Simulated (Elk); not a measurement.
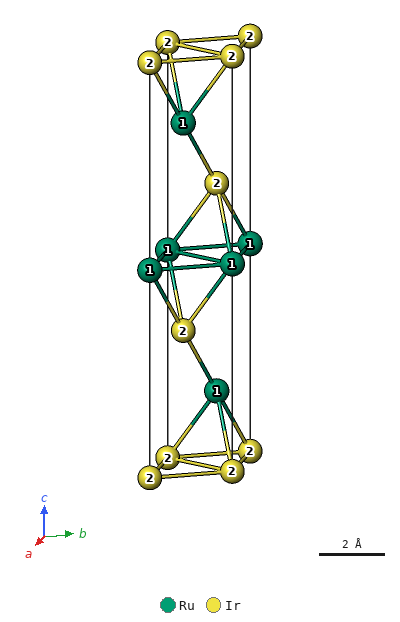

**Figure 1.** The structure (ball-and-stick view of the cell 3 times as large as that of the calculation, set on its symmetry axes, seen slightly off an axis; atoms are numbered from 1 in the order of the input).

IrRu: single-point calculation

The run: single-point calculation of IrRu (2 atoms in the cell). Method and program: DFT, LDA (Perdew-Wang), all-electron APW+lo, Dirac cores, scalar-relativistic bands; ground state, no spin polarisation (Elk 11.2.3 (patched build)).

The structure derives from a Materials Project entry.

The input (elk.in):
```
tasks
  0

xctype
  3

rgkmax
  7.5

gmaxvr
  14.0

lmaxapw
  9

lmaxo
  7

lmaxi
  2

nrmtscf
  1.5

lradstp
  4

nempty
  5

epspot
  1e-06

epsengy
  0.0001

maxscl
  150

swidth
  0.002

sppath
  './'

avec
  2.54762087352 1.47086959713 8.36351705915
  -2.54762087352 1.47086959713 8.36351705915
  0.00000000000 -2.94173919426 8.36351705915

atoms
  2
  'Ru.in'
  1
  0.500000000000 0.500000000000 0.500000000000   0.000 0.000 0.000
  'Ir.in'
  1
  0.000000000000 0.000000000000 0.000000000000   0.000 0.000 0.000

ngridk
  12 12 12
```

Machine: 1 thread of Arm Neoverse V2, 24 GiB of memory available, shared host.

Launched with:
```bash
OMP_NUM_THREADS=1 elk
```

Standard output:
```
┌─────────────────────────────────┐
│ Elk code version 11.2.3 started │
└─────────────────────────────────┘

┌──────────────────┐
│ Current task : 0 │
└──────────────────┘

Info(findsymcrys): atomic basis shift (lattice) :
  0.5000000000      0.5000000000      0.5000000000
See GEOMETRY.OUT for new atomic positions

Warning(gndstate): core states of species 2 leak from the muffin-tin :   0.2458732639E-02

┌──────────────────┐
│ Elk code stopped │
└──────────────────┘
```

INFO.OUT (set-up, first and last loops):
```
┌─────────────────────────┐
│ Elk code version 11.2.3 │
└─────────────────────────┘

All units are atomic (Hartree, Bohr, etc.)

┌─────────────────────────────────────────────────┐
│ Ground-state run starting from atomic densities │
└─────────────────────────────────────────────────┘

Lattice vectors :
   2.547620874       1.470869597       8.363517059
  -2.547620874       1.470869597       8.363517059
   0.000000000      -2.941739194       8.363517059

Reciprocal lattice vectors :
   1.233147634      0.7119581187      0.2504203779
  -1.233147634      0.7119581187      0.2504203779
  0.2949809754E-16  -1.423916237      0.2504203779

Unit cell volume      :    188.0395344
Brillouin zone volume :    1.319138628

Muffin-tin inner radius fraction :   0.1000000000E-01

Nuclei treated as point charges

Species : 1 (Ru)
 parameters loaded from : Ru.in
 name : ruthenium
 nuclear charge    :   -44.00000000
 electronic charge :    44.00000000
 atomic mass :    184239.3393
 muffin-tin radius :    2.180000000
 number of radial points in muffin-tin :    897
 inner part over the whole radius :   0.9770799842E-02
 number on inner part of muffin-tin    :    641
 approximate nuclear radius :   0.8462081736E-04
 number of mesh points to nuclear radius :    335
 atomic positions (lattice), magnetic fields (Cartesian) :
  1 :   0.00000000  0.00000000  0.00000000    0.00000000  0.00000000  0.00000000

Species : 2 (Ir)
 parameters loaded from : Ir.in
 name : iridium
 nuclear charge    :   -77.00000000
 electronic charge :    77.00000000
 atomic mass :    350390.1562
 muffin-tin radius :    2.340000000
 number of radial points in muffin-tin :   1049
 inner part over the whole radius :   0.9939616047E-02
 number on inner part of muffin-tin    :    757
 approximate nuclear radius :   0.1024342351E-03
 number of mesh points to nuclear radius :    413
 atomic positions (lattice), magnetic fields (Cartesian) :
  1 :   0.50000000  0.50000000  0.50000000    0.00000000  0.00000000  0.00000000

Total number of atoms per unit cell :    2
Total muffin-tin volume :    97.06740509
 ratio of muffin-tin to unit cell volume :   0.5162074316

Spin treatment :
 spin-unpolarised

Number of Bravais lattice symmetries :   12
Number of crystal symmetries         :   12
Crystal has inversion symmetry
Real symmetric eigensolver will be used

k-point grid :     12    12    12
k-point offset :    0.000000000       0.000000000       0.000000000
k-point set is reduced with full crystal symmetry group
Total number of k-points :      189

Muffin-tin radius times maximum |G+k| :    7.500000000
 using average radius
Maximum |G+k| for APW functions       :    3.318584071
Maximum (1/2)|G+k|²                   :    5.506500117
Maximum |G| for potential and density :    14.00000000
Constant for pseudocharge density :    8
 order of it for each species :   15  15
 order of it for pair densities of each species (exact exchange by exxq0 0: 16) :   10  12
Radial integration step length :    4

G-vector grid sizes :     40    40    40
Number of G-vectors :     8683

Maximum angular momentum used for
 APW functions            :    9
 outer part of muffin-tin :    7
 inner part of muffin-tin :    2

Total nuclear charge    :   -121.0000000
Total core charge       :    76.00000000
Total valence charge    :    45.00000000
Total excess charge     :    0.000000000
Total electronic charge :    121.0000000

Effective Wigner radius, rₛ :   0.7185523199

Number of empty states         :     10
Total number of valence states :     33
Total number of core states    :     76

Third-order local-orbitals added for an l without core states : T
Total number of local-orbitals :     56

Exchange-correlation functional :      3     0     0
 Perdew-Wang/Ceperley-Alder, Phys. Rev. B 45, 13244 (1992)
 gradient requirement :    0
 local density approximation (LDA)

Smearing type :    3
 Fermi-Dirac
Smearing width :   0.2000000000E-02
Effective electronic temperature (K) :    631.5500496

Mixing type :    3
 Broyden mixing, J. Phys. A: Math. Gen. 17, L317 (1984)

Kohn-Sham potential initialised from atomic data

┌──────────────────────────────┐
│ Self-consistent loop started │
└──────────────────────────────┘

┌─────────────────┐
│ Loop number : 1 │
└─────────────────┘

Energies :
 Fermi                       :     0.37756594721177
 sum of occupied eigenvalues :     -13651.288048048
 electron kinetic            :      25035.644447875
 core electron kinetic       :      24144.699872213
 Coulomb                     :     -46944.150072976
 Coulomb potential           :     -38057.091855984
 nuclear-nuclear             :     -2390.1592466132
 electron-nuclear            :     -51111.601888230
 Hartree                     :      6557.6110618671
 Madelung                    :     -27915.604144984
 xc potential                :     -629.84063993906
 exchange                    :     -455.74550541837
 correlation                 :     -12.161713809711
 electron entropic           :    -0.71413427370420E-03
 total energy                :     -22376.413558463

Charges :
 core                        :    76.00000000
 valence                     :    45.00000000
 interstitial                :    4.888098742
 muffin-tins (core leakage)
  species : 1 (Ru)
   atom 1                    :    40.79018669     (  0.4401780380E-06)
  species : 2 (Ir)
   atom 1                    :    75.32171457     (  0.2648684946E-02)
 total in muffin-tins        :    116.1119013
 total calculated charge     :    120.9966657
 total charge                :    121.0000000
 error                       :   0.3334338817E-02

[... loops left out ...]

┌──────────────────┐
│ Loop number : 18 │
└──────────────────┘

Energies :
 Fermi                       :     0.53739411312861
 sum of occupied eigenvalues :     -13635.848707963
 electron kinetic            :      25046.023919587
 core electron kinetic       :      24146.697281610
 Coulomb                     :     -46953.109464749
 Coulomb potential           :     -38060.270281001
 nuclear-nuclear             :     -2390.1592466132
 electron-nuclear            :     -51126.912692990
 Hartree                     :      6563.9624748546
 Madelung                    :     -27922.974324249
 xc potential                :     -621.60234654883
 exchange                    :     -456.24978724087
 correlation                 :     -12.174885312193
 electron entropic           :    -0.82128065982997E-03
 total energy                :     -22375.511038996

Charges :
 core                        :    76.00000000
 valence                     :    45.00000000
 interstitial                :    4.557133621
 muffin-tins (core leakage)
  species : 1 (Ru)
   atom 1                    :    41.55994118     (  0.3476003840E-06)
  species : 2 (Ir)
   atom 1                    :    74.88292520     (  0.2458732639E-02)
 total in muffin-tins        :    116.4428664
 total calculated charge     :    120.9967662
 total charge                :    121.0000000
 error                       :   0.3233815868E-02

┌──────────────────────────────┐
│ Self-consistent loop stopped │
└──────────────────────────────┘

Warning : core states of species 2 leak from the muffin-tin :   0.2458732639E-02

Wrote STATE.OUT
```

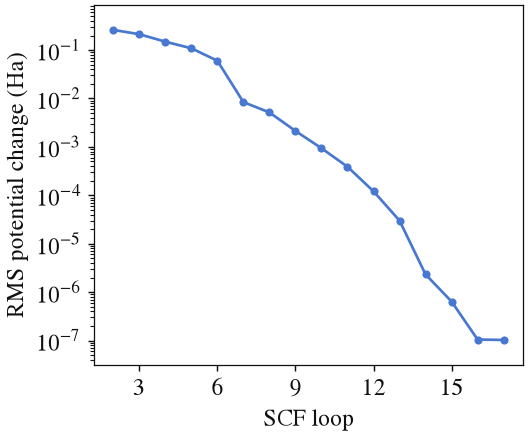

**Figure 2.** Convergence of the self-consistent field: RMS potential change against the SCF loop. The residual falls at every step.

Results in brief:

| quantity | value |
| --- | --- |
| outcome | converged |
| space group (tolerance 0.01 Å) | R-3m (166) |
| total energy | −22375.511039 hartree |
| Fermi energy | 0.537394 hartree |
| wall time | 59 s |
| peak memory | 0.08 GiB |

Remarks:

Warnings of the run: core states of species 2 leak from the muffin-tin. Spin–orbit coupling is left out, which matters for Ir.
